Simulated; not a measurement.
# WTe₂: electron bands

A single layer of WTe₂ with a hexagonal cell, 3.5 Å from its lowest to its highest nuclei, with a = 3.561 Å in the plane. These bands were computed with LDA and spin–orbit coupling (a plane-wave cutoff of 420 eV and 12 × 12 × 1 k-points). Zero is the top of the valence band.

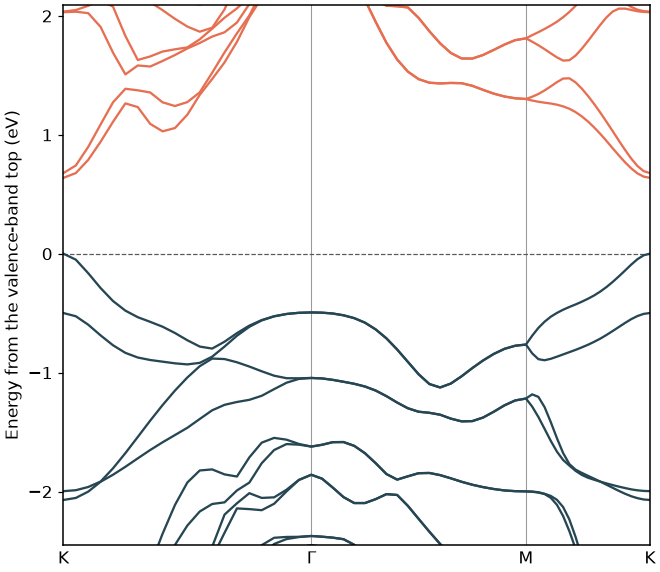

Both band edges lie at K on this path. The smallest gap on the path, 0.64 eV, is a vertical one to within 0.01 eV. LDA as a rule gives too small a gap, so the measured one is probably larger.

The run (SCF and bands, LDA, spin-orbit, Te2W, 3 atoms, k-mesh 12×12×1, cutoff 420 eV) took 45 s on 4 threads of Intel Xeon Platinum 8488C (Sapphire Rapids), shared host.
